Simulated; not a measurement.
# Counting the atoms in a cell of VN

VN in the cubic space group Fm3̄m; a = 4.105 Å. Cell and atoms were relaxed with r²SCAN.

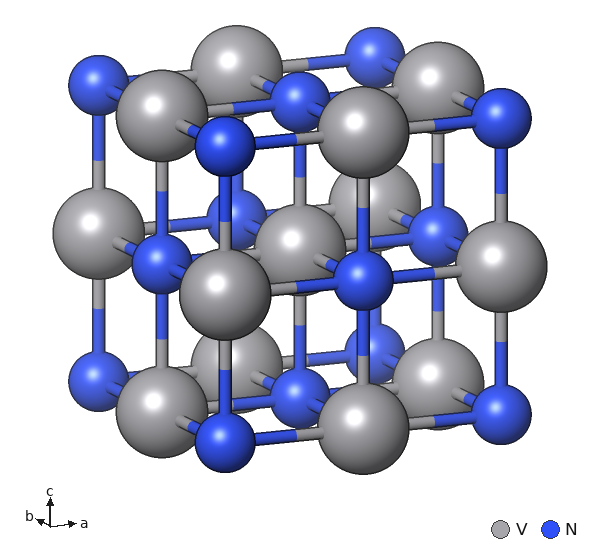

The picture shows more atoms than one cell owns: a corner is shared by eight cells, an edge by four and a face by two. That gives:

| element | place | drawn | share of each | atoms |
| --- | --- | --- | --- | --- |
| V | on an edge | 12 | 1/4 | 3 |
| V | inside | 1 | 1 | 1 |
| N | at a corner | 8 | 1/8 | 1 |
| N | on a face | 6 | 1/2 | 3 |

So the cell holds 4 V and 4 N, which is four formula units of VN.

Its volume is 69.18 Å³ and the atoms in it weigh 259.79 u, so the density is 259.79 × 1.6605 / 69.18 = 6.24 g/cm³.

Run time: 7.3 s on 4 threads of Arm Neoverse V2, shared host (cell relaxation, r2SCAN, spin-polarised, VN, 2 atoms, k-mesh 11×11×11, cutoff 500 eV).
